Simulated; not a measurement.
V₂O₅: field-gradient calculation

System: V₂O₅ (14 atoms in the cell).
Method: DFT, PBE, plane-wave PAW, default files, scalar-relativistic, no spin polarisation.

The structure derives from a Materials Project entry. Figures and captions count atoms from 1; the log counts them from 0 in places.

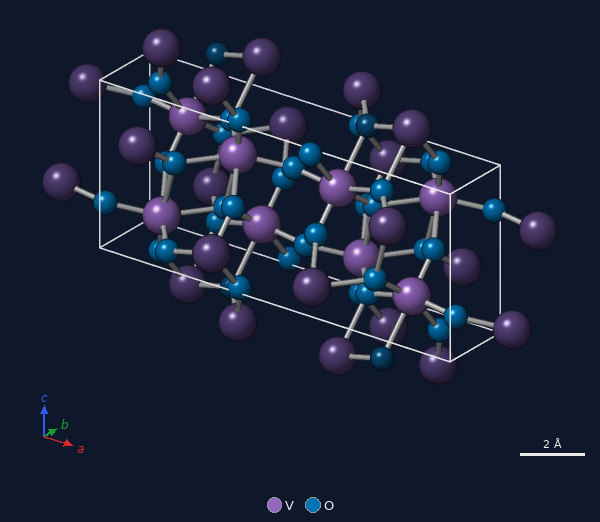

Fig. 1: The structure as given in the input (ball-and-stick view of the cell 2 times as large as that of the calculation, set on its symmetry axes, seen slightly off an axis; neighbours outside the cell are drawn fainter). Near neighbours in the crystal (not all of them lie inside the picture): V has 6 O at 1.68 to 2.18 Å; O has 2 V at 1.68 to 2.07 Å; O has 3 V at 1.81 to 2.18 Å.

Input
```yaml
crystal:
  lattice:
    - [6.025601, -2.362139, 0.0]
    - [6.025601, 2.362139, 0.0]
    - [-1.272127, 0.0, 5.240246]
  atoms:
    - { symbol: V, position: [0.616858, 0.097388, 0.252663] }
    - { symbol: V, position: [0.097388, 0.616858, 0.752663] }
    - { symbol: V, position: [0.383142, 0.902612, 0.747337] }
    - { symbol: V, position: [0.902612, 0.383142, 0.247337] }
    - { symbol: O, position: [0.329868, 0.450213, 0.017553] }
    - { symbol: O, position: [0.549787, 0.670132, 0.482447] }
    - { symbol: O, position: [0.450213, 0.329868, 0.517553] }
    - { symbol: O, position: [0.670132, 0.549787, 0.982447] }
    - { symbol: O, position: [0.133255, 0.273623, 0.631583] }
    - { symbol: O, position: [0.273623, 0.133255, 0.131583] }
    - { symbol: O, position: [0.866745, 0.726377, 0.368417] }
    - { symbol: O, position: [0.726377, 0.866745, 0.868417] }
    - { symbol: O, position: [0.885229, 0.114771, 0.25] }
    - { symbol: O, position: [0.114771, 0.885229, 0.75] }
kpoints:
  mp_grid: { grid: [6, 6, 5] }
scf:
  occupations: { method: fermi_dirac, width: 0.01 }
hamiltonian:
  xc: pbe
  pseudopotentials: { kind: paw }
output:
  forces: true
  stress: true
  populations: true
  efg:
    quadrupole_moments_barn: { V: -0.052, O: -0.02558 }
    contact_densities: true
```

Run as:
```bash
dft run input.yaml --threads 4 --pin off --max-ram 8192MiB --backend cpu --events-out ev --progress --plain --runs-dir out
```

Log
```
Engine: dft, x86_64-unknown-linux-gnu
Pseudopotentials: kind: paw
Pseudopotential: V, paw, valence charge 13, recommended cutoff 420 eV (normal), V.paw
Pseudopotential: O, paw, valence charge 6, recommended cutoff 420 eV (normal), O.paw
Functional definition: PBE
  parameter kappa = 0.804
  parameter beta = 0.06672455060314922
  exchange = pbe_x(kappa = kappa, mu = beta*pi^2/3)
  correlation = pbe_c(beta = beta)
Crystal: 14 atoms, lattice volume = 149.172 Å³
Basis set: ecut = 420 eV, 2893 PW (Γ), exchange–correlation on 90×90×80 points (8 copies of the dense FFT grid, shifted against one another)
Bands: 70, of which v1, the nominal top of the filled ones, is band 56 counted from 1 (55 counted from 0)
Symmetry: 4 space group operations
Space group: C2/c (ITA 15), of the structure as read, at distance tolerance 5.3e-5 Å
k-points: 55 of 180
Non-local potential: V, projectors of the file, l = 0: 3, l = 1: 2, l = 2: 3, l = 3: 1
Non-local potential: O, projectors of the file, l = 0: 2, l = 1: 2, l = 2: 1
PAW form: soft (Blöchl's): semilocal exchange-correlation on the pseudo side does not see the compensation charge
PAW one-centre angular grid: V, 590 points (default); XC on 64 Gauss nodes
PAW one-centre angular grid: O, 110 points (default); XC on 64 Gauss nodes
Initial density: superposition of atomic densities (neutral atoms: chi_scale 0, normalization atom), corrected by the library's trained network
Initial wavefunctions: pseudopotential atomic-orbital guess
Functional: x = pbe(κ = 0.804, μ = 0.2195149727645171), c = pbe(β = 0.06672455060314922)
SCF iter   1: F=—  HF=-17330.198225 eV  |F-HF|=—  |Δ(HF+E_count)|=         —  Δρ=5.84e-3  dr2=3.67e-2  ethr=1.77e-3  ⟨swp⟩=4.9  Hψ=12298  notcnv=0  defer=98
preconditioner: auto → Resta (q_TF=auto, 2.601 Å⁻¹)  ε∞=10.1  [insulator: Δε(μ)=1.255 eV  Ē_g=8.990 eV  σ=0.010 eV  W_gap=1.00  n_scr=40 (ndim 8)  ℏωp=27.2 eV  f_vac=0.047  D(μ)=0.00/eV (n_scr^D=0)  ε∞_Penn≈10.1]
SCF iter   2: F=—  HF=-17330.202649 eV  |F-HF|=—  |Δ(HF+E_count)|=   4.42e-3  Δρ=5.71e-3  dr2=4.12e-2  ethr=3.28e-5  ⟨swp⟩=2.1  Hψ=6925  notcnv=0  defer=450
SCF iter   3: F=—  HF=-17330.199490 eV  |F-HF|=—  |Δ(HF+E_count)|=   3.16e-3  Δρ=2.67e-3  dr2=8.63e-3  ethr=3.28e-5  ⟨swp⟩=2.0  Hψ=5371  notcnv=0  defer=450
SCF iter   4: F=—  HF=-17330.199437 eV  |F-HF|=—  |Δ(HF+E_count)|=   5.23e-5  Δρ=1.16e-3  dr2=2.44e-3  ethr=7.70e-6  ⟨swp⟩=2.0  Hψ=5248  notcnv=0  defer=450
SCF iter   5: F=—  HF=-17330.199269 eV  |F-HF|=—  |Δ(HF+E_count)|=   1.68e-4  Δρ=2.70e-4  dr2=1.62e-4  ethr=2.18e-6  ⟨swp⟩=2.0  Hψ=4698  notcnv=0  defer=450
SCF iter   6: F=—  HF=-17330.199286 eV  |F-HF|=—  |Δ(HF+E_count)|=   1.69e-5  Δρ=1.28e-4  dr2=2.62e-5  ethr=1.45e-7  ⟨swp⟩=2.0  Hψ=5050  notcnv=0  defer=450
SCF iter   7: F=—  HF=-17330.199218 eV  |F-HF|=—  |Δ(HF+E_count)|=   6.83e-5  Δρ=6.79e-5  dr2=6.39e-6  ethr=2.34e-8  ⟨swp⟩=2.0  Hψ=5050  notcnv=0  defer=450
SCF iter   8: F=—  HF=-17330.199218 eV  |F-HF|=—  |Δ(HF+E_count)|=   2.45e-7  Δρ=2.87e-5  dr2=1.10e-6  ethr=5.70e-9  ⟨swp⟩=2.0  Hψ=4892  notcnv=0  defer=450
SCF iter   9: F=-17330.199218 eV  HF=-17330.199218 eV  |F-HF|=9.56e-9  |Δ(HF+E_count)|=   3.13e-7  Δρ=6.92e-6  dr2=9.07e-8  ethr=8.93e-11  ⟨swp⟩=7.7  Hψ=15723  notcnv=0
SCF 1 converged in 9 iterations: F = -17330.199218 eV  dr2 = 9.07e-8
  greatest PAW one-centre occupation: 1.000 electrons in one spin orbital (limit 2), on the V atom at site 3 (counted from 0), in its partial waves of l = 0
SCF converged after 9 iterations
Free energy (F): -17330.199218 eV
Harris-Foulkes:  -17330.199218 eV  (|F-HF|=9.56e-9)
Internal energy: -17330.199218 eV  (E = F + TS)
E sigma→0 (E₀):  -17330.199218 eV
Fermi energy:    7.666503 eV
--- Per-component energies (eV) ---
  E_band       = -1145.458424
  E_kinetic    = 3074.072871
  E_local      = -8747.400943  (includes V_loc(G=0)·N_el)
  E_nonlocal   = 269.911254
  E_hartree    = 3484.212912
  E_xc         = -1253.451433
  E_vxc        = -1594.402355  (∫ρ·V_xc dr)
  E_paw        = -6010.844453  (= ΣΔE_a)
  E_vpaw       = -1116.092835  (= ΣTr[D̂ρ^β])
  E_aug_tail   = 0.025172  (compensation charges beyond the density's cutoff)
  E_ewald      = -8146.724599
  E_smearing   = -0.000000  (= −TS)
  E_closure    = -0.000000  (closes the sum)
  Σ components = -17330.199218   (vs F -17330.199218, Δ=0.00e0)
--- Forces (eV/Å), atoms counted from 1 ---
  atom   1  V      0.51159290     0.16315130     1.10687780
  atom   2  V      0.51159290    -0.16315130     1.10687780
  atom   3  V     -0.51159290    -0.16315130    -1.10687780
  atom   4  V     -0.51159290     0.16315130    -1.10687780
  atom   5  O     -0.14254597     0.53825331    -0.95947285
  atom   6  O      0.14254597     0.53825331     0.95947285
  atom   7  O     -0.14254597    -0.53825331    -0.95947285
  atom   8  O      0.14254597    -0.53825331     0.95947285
  atom   9  O     -0.01955251    -0.29549722     0.17538223
  atom  10  O     -0.01955251     0.29549722     0.17538223
  atom  11  O      0.01955251     0.29549722    -0.17538223
  atom  12  O      0.01955251    -0.29549722    -0.17538223
  atom  13  O     -0.00000000     0.44890091    -0.00000000
  atom  14  O      0.00000000    -0.44890091     0.00000000
  max |Σ_I F_I| component: 5.55e-17 eV/Å
--- Stress (GPa, compression-positive) ---
       -5.895399       0.000000       0.233761
        0.000000      -5.509951       0.000000
        0.233756       0.000000      -6.413669
  P = ⅓ Tr σ = -5.9397 GPa (-59.397 kbar)
--- PAW observables at the nuclei: V_zz in 10²¹ V/m², potentials from the cell's mean, atoms counted from 1 ---
  atom   1  V  V_zz =    +3.826279   η = 0.5487   by run symmetry: allowed   C_q = -4.8110 MHz
            electrostatic potential = -2687.208074 V   contact ρ = 66015.106356 e/Å³
  atom   2  V  V_zz =    +3.826279   η = 0.5487   by run symmetry: allowed   C_q = -4.8110 MHz
            electrostatic potential = -2687.208074 V   contact ρ = 66015.106356 e/Å³
  atom   3  V  V_zz =    +3.826279   η = 0.5487   by run symmetry: allowed   C_q = -4.8110 MHz
            electrostatic potential = -2687.208074 V   contact ρ = 66015.106356 e/Å³
  atom   4  V  V_zz =    +3.826279   η = 0.5487   by run symmetry: allowed   C_q = -4.8110 MHz
            electrostatic potential = -2687.208074 V   contact ρ = 66015.106356 e/Å³
  atom   5  O  V_zz =    +1.623894   η = 0.7884   by run symmetry: allowed   C_q = -1.0044 MHz
            electrostatic potential = -622.370360 V   contact ρ = 2160.554664 e/Å³
  atom   6  O  V_zz =    +1.623894   η = 0.7884   by run symmetry: allowed   C_q = -1.0044 MHz
            electrostatic potential = -622.370360 V   contact ρ = 2160.554664 e/Å³
  atom   7  O  V_zz =    +1.623894   η = 0.7884   by run symmetry: allowed   C_q = -1.0044 MHz
            electrostatic potential = -622.370360 V   contact ρ = 2160.554664 e/Å³
  atom   8  O  V_zz =    +1.623894   η = 0.7884   by run symmetry: allowed   C_q = -1.0044 MHz
            electrostatic potential = -622.370360 V   contact ρ = 2160.554664 e/Å³
  atom   9  O  V_zz =    -4.549645   η = 0.4826   by run symmetry: allowed   C_q = +2.8141 MHz
            electrostatic potential = -622.518363 V   contact ρ = 2158.404182 e/Å³
  atom  10  O  V_zz =    -4.549645   η = 0.4826   by run symmetry: allowed   C_q = +2.8141 MHz
            electrostatic potential = -622.518363 V   contact ρ = 2158.404182 e/Å³
  atom  11  O  V_zz =    -4.549645   η = 0.4826   by run symmetry: allowed   C_q = +2.8141 MHz
            electrostatic potential = -622.518363 V   contact ρ = 2158.404182 e/Å³
  atom  12  O  V_zz =    -4.549645   η = 0.4826   by run symmetry: allowed   C_q = +2.8141 MHz
            electrostatic potential = -622.518363 V   contact ρ = 2158.404182 e/Å³
  atom  13  O  V_zz =    +3.649922   η = 0.9106   by run symmetry: allowed   C_q = -2.2576 MHz
            electrostatic potential = -622.572717 V   contact ρ = 2159.369947 e/Å³
  atom  14  O  V_zz =    +3.649922   η = 0.9106   by run symmetry: allowed   C_q = -2.2576 MHz
            electrostatic potential = -622.572717 V   contact ρ = 2159.369947 e/Å³
--- Band table (eV; the first three rows and the last of 55) ---
  k-point 0: bands = ["-57.5563", "-57.5505", "-57.5497", "-57.5489", "-31.4821", "-31.4724", "-31.4563", "-31.4527", "-31.3821", "-31.3736", "-31.3736", "-31.3714", "-31.3479", "-31.3456", "-31.3073", "-31.2979", "-11.0291", "-9.8558", "-9.7442", "-9.5576", "-9.4966", "-9.4783", "-9.3440", "-9.2878", "-9.2618", "-9.1762", "1.7192", "2.1601", "2.2553", "2.3869", "2.4647", "2.6342", "2.7282", "2.8627", "2.8694", "3.3426", "3.4468", "3.6807", "3.8173", "4.0880", "4.4040", "4.7528", "4.8492", "4.9234", "5.1900", "5.2179", "5.4120", "5.4901", "5.5703", "5.7272", "5.7693", "6.2475", "6.3953", "6.4012", "6.7360", "7.0140", "8.8936", "9.1344", "9.2076", "9.2196", "9.4328", "9.5523", "9.7077", "9.8371", "9.8498", "10.1904", "10.3044", "10.3342", "11.0512", "11.2198"]
  k-point 1: bands = ["-57.5558", "-57.5513", "-57.5495", "-57.5488", "-31.4795", "-31.4718", "-31.4543", "-31.4516", "-31.3818", "-31.3767", "-31.3724", "-31.3721", "-31.3498", "-31.3482", "-31.3063", "-31.2987", "-10.9277", "-9.8970", "-9.7998", "-9.5744", "-9.4652", "-9.4621", "-9.3573", "-9.3148", "-9.2645", "-9.2025", "1.8445", "2.1682", "2.2624", "2.4353", "2.4863", "2.7885", "2.8821", "2.9003", "2.9285", "3.3183", "3.3659", "3.7283", "3.8528", "4.0048", "4.1351", "4.6336", "4.7196", "4.9588", "5.0466", "5.2324", "5.3537", "5.3808", "5.5248", "5.7144", "5.9155", "6.2317", "6.3942", "6.5059", "6.6311", "7.0403", "8.9452", "9.0875", "9.1233", "9.2072", "9.4561", "9.5608", "9.8001", "9.8759", "9.9594", "10.1957", "10.2494", "10.2883", "11.1230", "11.4119"]
  k-point 2: bands = ["-57.5546", "-57.5529", "-57.5492", "-57.5489", "-31.4743", "-31.4715", "-31.4508", "-31.4499", "-31.3827", "-31.3812", "-31.3711", "-31.3709", "-31.3536", "-31.3532", "-31.3038", "-31.3009", "-10.6476", "-10.2620", "-9.6554", "-9.5517", "-9.4736", "-9.4548", "-9.3676", "-9.3456", "-9.2877", "-9.2737", "2.1123", "2.2310", "2.2820", "2.3806", "2.6529", "2.7741", "2.9754", "3.0610", "3.1229", "3.4793", "3.5199", "3.5264", "3.8143", "3.9252", "4.0310", "4.4405", "4.6528", "4.7114", "4.7634", "4.8452", "5.1870", "5.4853", "5.4952", "5.6084", "6.1654", "6.3385", "6.3729", "6.4608", "6.7249", "6.9350", "9.0310", "9.0398", "9.1575", "9.2555", "9.4437", "9.4922", "9.9599", "9.9891", "10.0719", "10.1399", "10.1804", "10.1933", "11.2261", "11.3789"]
  k-point 54: bands = ["-57.5533", "-57.5520", "-57.5505", "-57.5497", "-31.4744", "-31.4703", "-31.4497", "-31.4492", "-31.3856", "-31.3843", "-31.3565", "-31.3529", "-31.3430", "-31.3399", "-31.3301", "-31.3283", "-10.4637", "-10.1417", "-9.9440", "-9.7402", "-9.5301", "-9.4662", "-9.3292", "-9.3208", "-9.2667", "-9.1494", "2.1655", "2.2444", "2.3389", "2.4830", "2.7404", "2.7867", "2.9600", "2.9869", "3.2040", "3.2843", "3.5371", "3.7563", "3.8770", "3.9728", "4.1205", "4.1459", "4.4563", "4.6727", "4.7494", "4.9534", "5.1457", "5.4587", "5.6375", "5.6960", "6.1632", "6.3255", "6.4661", "6.4691", "6.7860", "6.8273", "8.3994", "8.5431", "9.2423", "9.2499", "9.4758", "9.7289", "9.8415", "10.0773", "10.1662", "10.1682", "10.3728", "10.3851", "10.7032", "10.7589"]
--- Löwdin populations: 14 sites ---
  site symbol       q [e]
     0      V     11.5930
     1      V     11.5930
     2      V     11.5930
     3      V     11.5930
     4      O      6.4305
     5      O      6.4305
     6      O      6.4305
     7      O      6.4305
     8      O      6.6327
     9      O      6.6327
    10      O      6.6327
    11      O      6.6327
    12      O      6.5120
    13      O      6.5120
  spilling = 0.003137 (of n_electrons = 112.000000)
```

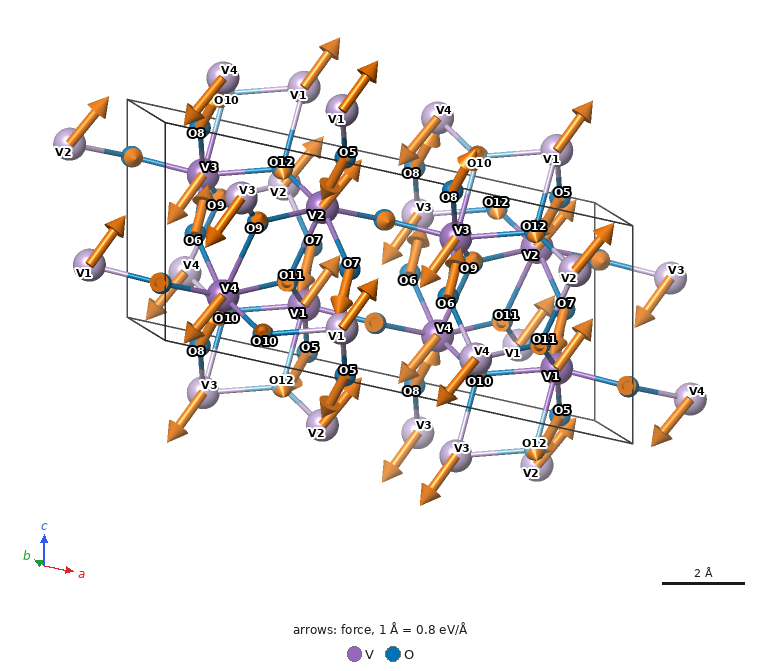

Fig. 2: Forces on the atoms as orange arrows (ball-and-stick view of the cell 2 times as large as that of the calculation, set on its symmetry axes, seen slightly off an axis; neighbours outside the cell are drawn fainter; atoms are numbered from 1 in the order of the input). The largest act on all 4 V atoms (1.23 eV/Å); O5, O6, O7, O8 (1.11 eV/Å); O13, O14 (0.45 eV/Å). The geometry is not a stationary point of this energy.

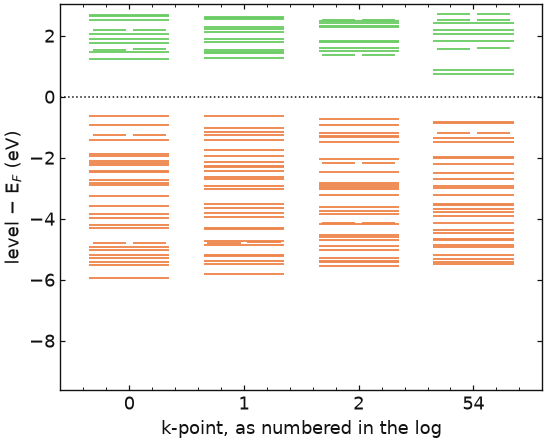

Fig. 3: Kohn–Sham levels near the Fermi level (dotted) at the few k-points that the log prints; levels within 0.02 eV of each other stand side by side. Among these points the highest filled and lowest empty levels are 1.36 eV apart; the gap on the full mesh, 1.21 eV, has an edge at a point that isn't printed.

Key numbers

| quantity | value |
| --- | --- |
| outcome | converged |
| space group (tolerance 0.01 Å) | C2/c (15) |
| electrons treated | 112 |
| free energy | −17330.1992 eV |
| Fermi energy | 7.667 eV |
| gap on the k-point mesh | 1.21 eV |
| pressure | −5.94 GPa |
| field gradient V_zz (10²¹ V/m²) | V 3.83, V 3.83, V 3.83, V 3.83, O 1.62, O 1.62, O 1.62, O 1.62 (the first 8 of 14 sites) |
| largest force (length of the vector) | 1.230 eV/Å |
| hardware | 4 threads of AMD EPYC (Zen 5), 128 GiB of memory available, shared host |
| wall time | 4.7 s (CPU time 17 s) |
| peak memory | 0.92 GiB |

Notes

The cell is under a tension of 5.9 GPa at this level, so it is not at its equilibrium volume.
